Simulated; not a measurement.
# H₂Cl (doublet): PBE, revPBE, r2SCAN, PBE0, B3LYP, BHLYP over a scan of the distance H1–H2 along a hydrogen transfer, 6-31G

How well do these functionals follow the top wave-function level for H₂Cl (doublet) over a scan of the distance H1–H2 along a hydrogen transfer?

Program: an electronic-structure code, Gaussian basis. Level of theory: 6-31G, all electrons in the functionals. These are calculated values, not measurements.

To be run: PBE, revPBE, r2SCAN, PBE0, B3LYP, BHLYP, at 0.693 Å; 0.745 Å; 0.790 Å; 0.835 Å; 0.880 Å; 0.926 Å; 0.971 Å; 1.016 Å; 1.061 Å (not every functional at every point).

12 further runs of the same task are left out: 2 for a mislabelled method, 1 that didn't finish, 9 set aside as unsound or not needed.

## 1. The geometry

The geometry derives from fragments relaxed apart (PBE0/def2-TZVP) and kept rigid, so it is no stationary point. A hydrogen atom is moved between rigid fragments.

3 atoms, charge 0, spin multiplicity 2.

Atoms are counted from 1 here; the program's logs count them from 0.

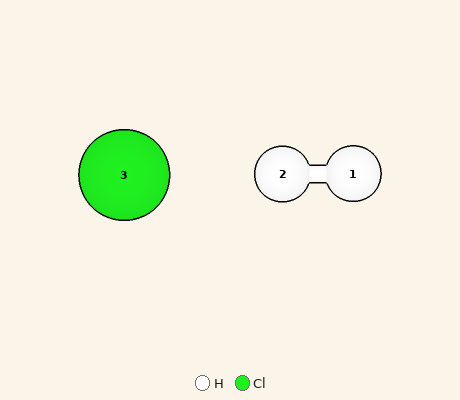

The geometry (hydrogen white, chlorine green); atoms are numbered from 1 in the order of the file.

Coordinates:

```xyz
3
ClH2
H     0.0000    0.0000   -1.0520
H     0.0000    0.0000   -0.3070
Cl    0.0000    0.0000    1.3590
```

No dispersion term is added. B3LYP takes the VWN-RPA correlation.

The geometry shown and the zero of energy belong to the point 0.745 Å. The yardstick, FCI, and other wave-function levels (R restricted, U unrestricted, valence and pair active spaces) come from earlier runs.

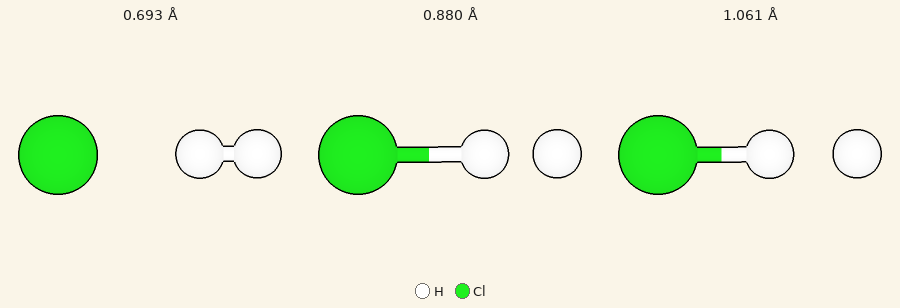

Three points of the scan; sticks are drawn by distance.

## 2. PBE, 0.745 Å

The input, in.yaml:

```yaml
crystal:
  periodic: [false, false, false]
  atoms:
    - {symbol: H, position_ang: [0.000000, 0.000000, -1.052000]}
    - {symbol: H, position_ang: [0.000000, 0.000000, -0.307000]}
    - {symbol: Cl, position_ang: [0.000000, 0.000000, 1.359000]}
basis:
  gaussian: {orbitals: 6-31G}
magnetization: {spin_polarized: true, initial_magnetization: 1}
hamiltonian: {xc: {name: PBE}}
output: {orbitals: {seedname: orbitals}}
```

Launch:

```bash
dft run in.yaml --threads 1 --pin off --events-out ev --progress --plain --max-ram 2393MiB
```

Standard output, shortened:

```text
Functional definition: PBE
  name "PBE"
  cite "Perdew, Burke & Ernzerhof, Phys. Rev. Lett. 77, 3865 (1996) doi:10.1103/PhysRevLett.77.3865"
  parent pbe
[...]
204 factors; integrals over basis functions are off by at most 1.1e-3 eV
[...]
mean field -12546.62998000 eV, -461.0801473539 hartree, gradient 5.4e-6 eV, S^2 0.752125; 5 other end points of the search recorded, 0 dependent functions left out
reference -12546.62999725 eV, -461.0801479875 hartree; 10, 9 occupied and 7, 8 virtual orbitals, 204 factors
Total energy: -12546.62999725 eV, -461.0801479875 hartree
```

It took 0.6 s on 1 thread of Arm Neoverse V1, shared host.

From the report: ⟨S²⟩ of the determinant 0.752 (pure doublet: 0.75).

## 3. PBE, 0.790 Å

The input, in.yaml:

```yaml
crystal:
  periodic: [false, false, false]
  atoms:
    - {symbol: H, position_ang: [0.000000, 0.000000, -1.067000]}
    - {symbol: H, position_ang: [0.000000, 0.000000, -0.277000]}
    - {symbol: Cl, position_ang: [0.000000, 0.000000, 1.344000]}
basis:
  gaussian: {orbitals: 6-31G}
magnetization: {spin_polarized: true, initial_magnetization: 1}
hamiltonian: {xc: {name: PBE}}
output: {orbitals: {seedname: orbitals}}
```

The command is unchanged.

Standard output, shortened:

```text
Functional definition: PBE
  name "PBE"
  cite "Perdew, Burke & Ernzerhof, Phys. Rev. Lett. 77, 3865 (1996) doi:10.1103/PhysRevLett.77.3865"
  parent pbe
[...]
204 factors; integrals over basis functions are off by at most 9.8e-4 eV
[...]
mean field -12546.65270187 eV, -461.0809823669 hartree, gradient 1.4e-5 eV, S^2 0.752695; 4 other end points of the search recorded, 0 dependent functions left out
reference -12546.65271944 eV, -461.0809830127 hartree; 10, 9 occupied and 7, 8 virtual orbitals, 204 factors
Total energy: -12546.65271944 eV, -461.0809830127 hartree
```

Run time: 0.57 s. Hardware: 1 thread of Arm Neoverse V1, shared host.

From the report: ⟨S²⟩ of the determinant 0.753 (pure doublet: 0.75).

From 0.745 Å: -0.023 eV.

## 4. PBE, 0.835 Å

The input, in.yaml:

```yaml
crystal:
  periodic: [false, false, false]
  atoms:
    - {symbol: H, position_ang: [0.000000, 0.000000, -1.082000]}
    - {symbol: H, position_ang: [0.000000, 0.000000, -0.247000]}
    - {symbol: Cl, position_ang: [0.000000, 0.000000, 1.329000]}
basis:
  gaussian: {orbitals: 6-31G}
magnetization: {spin_polarized: true, initial_magnetization: 1}
hamiltonian: {xc: {name: PBE}}
output: {orbitals: {seedname: orbitals}}
```

Same command.

Standard output, shortened:

```text
Functional definition: PBE
  name "PBE"
  cite "Perdew, Burke & Ernzerhof, Phys. Rev. Lett. 77, 3865 (1996) doi:10.1103/PhysRevLett.77.3865"
  parent pbe
[...]
204 factors; integrals over basis functions are off by at most 8.9e-4 eV
[...]
mean field -12546.63576387 eV, -461.0803599070 hartree, gradient 9.7e-6 eV, S^2 0.753273; 3 other end points of the search recorded, 0 dependent functions left out
reference -12546.63578187 eV, -461.0803605684 hartree; 10, 9 occupied and 7, 8 virtual orbitals, 204 factors
Total energy: -12546.63578187 eV, -461.0803605684 hartree
```

Wall time 0.57 s (1 thread of Arm Neoverse V1, shared host).

From the report: ⟨S²⟩ of the determinant 0.753 (pure doublet: 0.75).

From 0.745 Å: -0.006 eV.

## 5. PBE, 0.880 Å

The input, in.yaml:

```yaml
crystal:
  periodic: [false, false, false]
  atoms:
    - {symbol: H, position_ang: [0.000000, 0.000000, -1.097000]}
    - {symbol: H, position_ang: [0.000000, 0.000000, -0.217000]}
    - {symbol: Cl, position_ang: [0.000000, 0.000000, 1.314000]}
basis:
  gaussian: {orbitals: 6-31G}
magnetization: {spin_polarized: true, initial_magnetization: 1}
hamiltonian: {xc: {name: PBE}}
output: {orbitals: {seedname: orbitals}}
```

The command is unchanged.

Standard output, shortened:

```text
Functional definition: PBE
  name "PBE"
  cite "Perdew, Burke & Ernzerhof, Phys. Rev. Lett. 77, 3865 (1996) doi:10.1103/PhysRevLett.77.3865"
  parent pbe
[...]
204 factors; integrals over basis functions are off by at most 8.1e-4 eV
[...]
mean field -12546.59455453 eV, -461.0788454918 hartree, gradient 1.2e-5 eV, S^2 0.753760; 3 other end points of the search recorded, 0 dependent functions left out
reference -12546.59457303 eV, -461.0788461718 hartree; 10, 9 occupied and 7, 8 virtual orbitals, 204 factors
Total energy: -12546.59457303 eV, -461.0788461718 hartree
```

Wall time 0.57 s (1 thread of Arm Neoverse V1, shared host).

From the report: ⟨S²⟩ of the determinant 0.754 (pure doublet: 0.75).

From 0.745 Å: +0.035 eV.

## 6. PBE, 0.926 Å

The input, in.yaml:

```yaml
crystal:
  periodic: [false, false, false]
  atoms:
    - {symbol: H, position_ang: [0.000000, 0.000000, -1.112333]}
    - {symbol: H, position_ang: [0.000000, 0.000000, -0.186333]}
    - {symbol: Cl, position_ang: [0.000000, 0.000000, 1.298667]}
basis:
  gaussian: {orbitals: 6-31G}
magnetization: {spin_polarized: true, initial_magnetization: 1}
hamiltonian: {xc: {name: PBE}}
output: {orbitals: {seedname: orbitals}}
```

The command is unchanged.

Standard output, shortened:

```text
Functional definition: PBE
  name "PBE"
  cite "Perdew, Burke & Ernzerhof, Phys. Rev. Lett. 77, 3865 (1996) doi:10.1103/PhysRevLett.77.3865"
  parent pbe
[...]
204 factors; integrals over basis functions are off by at most 7.3e-4 eV
[...]
mean field -12546.53808677 eV, -461.0767703397 hartree, gradient 1.4e-5 eV, S^2 0.754051; 3 other end points of the search recorded, 0 dependent functions left out
reference -12546.53810584 eV, -461.0767710406 hartree; 10, 9 occupied and 7, 8 virtual orbitals, 204 factors
Total energy: -12546.53810584 eV, -461.0767710406 hartree
```

Run time: 0.57 s. Hardware: 1 thread of Arm Neoverse V1, shared host.

From the report: ⟨S²⟩ of the determinant 0.754 (pure doublet: 0.75).

From 0.745 Å: +0.092 eV.

## 7. revPBE, 0.745 Å

The input, in.yaml:

```yaml
crystal:
  periodic: [false, false, false]
  atoms:
    - {symbol: H, position_ang: [0.000000, 0.000000, -1.052000]}
    - {symbol: H, position_ang: [0.000000, 0.000000, -0.307000]}
    - {symbol: Cl, position_ang: [0.000000, 0.000000, 1.359000]}
basis:
  gaussian: {orbitals: 6-31G}
magnetization: {spin_polarized: true, initial_magnetization: 1}
hamiltonian: {xc: {name: revPBE}}
```

Same command.

Standard output, shortened:

```text
Functional definition: revPBE
  name "revPBE"
  cite "Zhang & Yang, Phys. Rev. Lett. 80, 890 (1998) doi:10.1103/PhysRevLett.80.890"
  cite "Perdew, Burke & Ernzerhof, Phys. Rev. Lett. 77, 3865 (1996) doi:10.1103/PhysRevLett.77.3865"
[...]
204 factors; integrals over basis functions are off by at most 1.1e-3 eV
[...]
mean field -12549.73243621 eV, -461.1941605166 hartree, gradient 3.9e-6 eV, S^2 0.752226; 4 other end points of the search recorded, 0 dependent functions left out
reference -12549.73245757 eV, -461.1941613017 hartree; 10, 9 occupied and 7, 8 virtual orbitals, 204 factors
Total energy: -12549.73245757 eV, -461.1941613017 hartree
```

Run time: 0.57 s. Hardware: 1 thread of Arm Neoverse V1, shared host.

From the report: ⟨S²⟩ of the determinant 0.752 (pure doublet: 0.75).

## 8. revPBE, 0.790 Å

The input, in.yaml:

```yaml
crystal:
  periodic: [false, false, false]
  atoms:
    - {symbol: H, position_ang: [0.000000, 0.000000, -1.067000]}
    - {symbol: H, position_ang: [0.000000, 0.000000, -0.277000]}
    - {symbol: Cl, position_ang: [0.000000, 0.000000, 1.344000]}
basis:
  gaussian: {orbitals: 6-31G}
magnetization: {spin_polarized: true, initial_magnetization: 1}
hamiltonian: {xc: {name: revPBE}}
```

The command is unchanged.

Standard output, shortened:

```text
Functional definition: revPBE
  name "revPBE"
  cite "Zhang & Yang, Phys. Rev. Lett. 80, 890 (1998) doi:10.1103/PhysRevLett.80.890"
  cite "Perdew, Burke & Ernzerhof, Phys. Rev. Lett. 77, 3865 (1996) doi:10.1103/PhysRevLett.77.3865"
[...]
204 factors; integrals over basis functions are off by at most 9.8e-4 eV
[...]
mean field -12549.74540147 eV, -461.1946369809 hartree, gradient 1.6e-5 eV, S^2 0.752818; 4 other end points of the search recorded, 0 dependent functions left out
reference -12549.74542323 eV, -461.1946377807 hartree; 10, 9 occupied and 7, 8 virtual orbitals, 204 factors
Total energy: -12549.74542323 eV, -461.1946377807 hartree
```

Wall time 0.57 s (1 thread of Arm Neoverse V1, shared host).

From the report: ⟨S²⟩ of the determinant 0.753 (pure doublet: 0.75).

From 0.745 Å: -0.013 eV.

## 9. revPBE, 0.835 Å

The input, in.yaml:

```yaml
crystal:
  periodic: [false, false, false]
  atoms:
    - {symbol: H, position_ang: [0.000000, 0.000000, -1.082000]}
    - {symbol: H, position_ang: [0.000000, 0.000000, -0.247000]}
    - {symbol: Cl, position_ang: [0.000000, 0.000000, 1.329000]}
basis:
  gaussian: {orbitals: 6-31G}
magnetization: {spin_polarized: true, initial_magnetization: 1}
hamiltonian: {xc: {name: revPBE}}
```

Same command.

Standard output, shortened:

```text
Functional definition: revPBE
  name "revPBE"
  cite "Zhang & Yang, Phys. Rev. Lett. 80, 890 (1998) doi:10.1103/PhysRevLett.80.890"
  cite "Perdew, Burke & Ernzerhof, Phys. Rev. Lett. 77, 3865 (1996) doi:10.1103/PhysRevLett.77.3865"
[...]
204 factors; integrals over basis functions are off by at most 8.9e-4 eV
[...]
mean field -12549.71959354 eV, -461.1936885572 hartree, gradient 6.0e-5 eV, S^2 0.753421; 5 other end points of the search recorded, 0 dependent functions left out
reference -12549.71961583 eV, -461.1936893762 hartree; 10, 9 occupied and 7, 8 virtual orbitals, 204 factors
Total energy: -12549.71961583 eV, -461.1936893762 hartree
```

Run time: 0.6 s. Hardware: 1 thread of Arm Neoverse V1, shared host.

From the report: ⟨S²⟩ of the determinant 0.753 (pure doublet: 0.75).

From 0.745 Å: +0.013 eV.

## 10. revPBE, 0.880 Å

The input, in.yaml:

```yaml
crystal:
  periodic: [false, false, false]
  atoms:
    - {symbol: H, position_ang: [0.000000, 0.000000, -1.097000]}
    - {symbol: H, position_ang: [0.000000, 0.000000, -0.217000]}
    - {symbol: Cl, position_ang: [0.000000, 0.000000, 1.314000]}
basis:
  gaussian: {orbitals: 6-31G}
magnetization: {spin_polarized: true, initial_magnetization: 1}
hamiltonian: {xc: {name: revPBE}}
```

Same command.

Standard output, shortened:

```text
Functional definition: revPBE
  name "revPBE"
  cite "Zhang & Yang, Phys. Rev. Lett. 80, 890 (1998) doi:10.1103/PhysRevLett.80.890"
  cite "Perdew, Burke & Ernzerhof, Phys. Rev. Lett. 77, 3865 (1996) doi:10.1103/PhysRevLett.77.3865"
[...]
204 factors; integrals over basis functions are off by at most 8.1e-4 eV
[...]
mean field -12549.67049810 eV, -461.1918843330 hartree, gradient 1.1e-5 eV, S^2 0.753932; 3 other end points of the search recorded, 0 dependent functions left out
reference -12549.67052101 eV, -461.1918851751 hartree; 10, 9 occupied and 7, 8 virtual orbitals, 204 factors
Total energy: -12549.67052101 eV, -461.1918851751 hartree
```

Run time: 0.57 s. Hardware: 1 thread of Arm Neoverse V1, shared host.

From the report: ⟨S²⟩ of the determinant 0.754 (pure doublet: 0.75).

From 0.745 Å: +0.062 eV.

## 11. revPBE, 0.926 Å

The input, in.yaml:

```yaml
crystal:
  periodic: [false, false, false]
  atoms:
    - {symbol: H, position_ang: [0.000000, 0.000000, -1.112333]}
    - {symbol: H, position_ang: [0.000000, 0.000000, -0.186333]}
    - {symbol: Cl, position_ang: [0.000000, 0.000000, 1.298667]}
basis:
  gaussian: {orbitals: 6-31G}
magnetization: {spin_polarized: true, initial_magnetization: 1}
hamiltonian: {xc: {name: revPBE}}
```

Same command.

Standard output, shortened:

```text
Functional definition: revPBE
  name "revPBE"
  cite "Zhang & Yang, Phys. Rev. Lett. 80, 890 (1998) doi:10.1103/PhysRevLett.80.890"
  cite "Perdew, Burke & Ernzerhof, Phys. Rev. Lett. 77, 3865 (1996) doi:10.1103/PhysRevLett.77.3865"
[...]
204 factors; integrals over basis functions are off by at most 7.3e-4 eV
[...]
mean field -12549.60708395 eV, -461.1895539059 hartree, gradient 1.3e-5 eV, S^2 0.754239; 3 other end points of the search recorded, 0 dependent functions left out
reference -12549.60710757 eV, -461.1895547741 hartree; 10, 9 occupied and 7, 8 virtual orbitals, 204 factors
Total energy: -12549.60710757 eV, -461.1895547741 hartree
```

Run time: 0.57 s. Hardware: 1 thread of Arm Neoverse V1, shared host.

From the report: ⟨S²⟩ of the determinant 0.754 (pure doublet: 0.75).

From 0.745 Å: +0.125 eV.

## 12. r2SCAN, 0.745 Å

The input, in.yaml:

```yaml
crystal:
  periodic: [false, false, false]
  atoms:
    - {symbol: H, position_ang: [0.000000, 0.000000, -1.052000]}
    - {symbol: H, position_ang: [0.000000, 0.000000, -0.307000]}
    - {symbol: Cl, position_ang: [0.000000, 0.000000, 1.359000]}
basis:
  gaussian: {orbitals: 6-31G}
magnetization: {spin_polarized: true, initial_magnetization: 1}
hamiltonian: {xc: {name: r2SCAN}}
```

Launched as before.

Standard output, shortened:

```text
Functional definition: r2SCAN
  name "r2SCAN"
  cite "Furness, Kaplan, Ning, Perdew & Sun, J. Phys. Chem. Lett. 11, 8208 (2020) doi:10.1021/acs.jpclett.0c02405"
  cite "Furness, Kaplan, Ning, Perdew & Sun, J. Phys. Chem. Lett. 11, 9248 (2020) doi:10.1021/acs.jpclett.0c03077"
  parent r2scan
[...]
204 factors; integrals over basis functions are off by at most 1.1e-3 eV
[...]
mean field -12551.05275924 eV, -461.2426814930 hartree, gradient 2.8e-5 eV, S^2 0.754703; 4 other end points of the search recorded, 0 dependent functions left out
reference -12551.05276461 eV, -461.2426816904 hartree; 10, 9 occupied and 7, 8 virtual orbitals, 204 factors
Total energy: -12551.05276461 eV, -461.2426816904 hartree
```

It took 1.5 s on 1 thread of Arm Neoverse V1, shared host.

From the report: ⟨S²⟩ of the determinant 0.755 (pure doublet: 0.75).

## 13. r2SCAN, 0.790 Å

The input, in.yaml:

```yaml
crystal:
  periodic: [false, false, false]
  atoms:
    - {symbol: H, position_ang: [0.000000, 0.000000, -1.067000]}
    - {symbol: H, position_ang: [0.000000, 0.000000, -0.277000]}
    - {symbol: Cl, position_ang: [0.000000, 0.000000, 1.344000]}
basis:
  gaussian: {orbitals: 6-31G}
magnetization: {spin_polarized: true, initial_magnetization: 1}
hamiltonian: {xc: {name: r2SCAN}}
output: {forces: true}
```

The command is unchanged.

Standard output:

```text
Functional definition: r2SCAN
  name "r2SCAN"
  cite "Furness, Kaplan, Ning, Perdew & Sun, J. Phys. Chem. Lett. 11, 8208 (2020) doi:10.1021/acs.jpclett.0c02405"
  cite "Furness, Kaplan, Ning, Perdew & Sun, J. Phys. Chem. Lett. 11, 9248 (2020) doi:10.1021/acs.jpclett.0c03077"
  parent r2scan
  parameter k0 = 0.174
  parameter k1 = 0.065
  parameter a1 = 4.9479
  exchange = r2scan_x(k0 = k0, k1 = k1, a1 = a1)
  correlation = r2scan_c
204 factors; integrals over basis functions are off by at most 9.8e-4 eV
mean field evaluation 1: about -12550.9590 eV, gradient 3.4e0 eV
mean field evaluation 2: about -12551.0357 eV, gradient 2.1e0 eV
mean field evaluation 4: about -12551.0656 eV, gradient 1.9e-1 eV
mean field evaluation 8: about -12551.0640 eV, gradient 4.3e-3 eV
mean field evaluation 16: about -12550.9501 eV, gradient 1.4e0 eV
mean field -12551.06403323 eV, -461.2430958043 hartree, gradient 2.5e-5 eV, S^2 0.755802; 1 other end points of the search recorded, 0 dependent functions left out
the calculation of the forces begins
reference -12551.06403863 eV, -461.2430960030 hartree; 10, 9 occupied and 7, 8 virtual orbitals, 204 factors
Total energy: -12551.06403863 eV, -461.2430960030 hartree
Atom 0 at     0.000000     0.000000    -1.067000 Å, force    -0.000000    -0.000000    -0.776205 eV/Å
Atom 1 at     0.000000     0.000000    -0.277000 Å, force     0.000000     0.000000    -0.206194 eV/Å
Atom 2 at     0.000000     0.000000     1.344000 Å, force    -0.000000     0.000000     0.982399 eV/Å
Dipole moment:    -0.000000     0.000000    -0.331790 e Å
```

Run time: 1.1 s. Hardware: 1 thread of Arm Neoverse V1, shared host.

From the report: ⟨S²⟩ of the determinant 0.756 (pure doublet: 0.75).

From 0.745 Å: -0.011 eV.

[end of part 1 of 3]
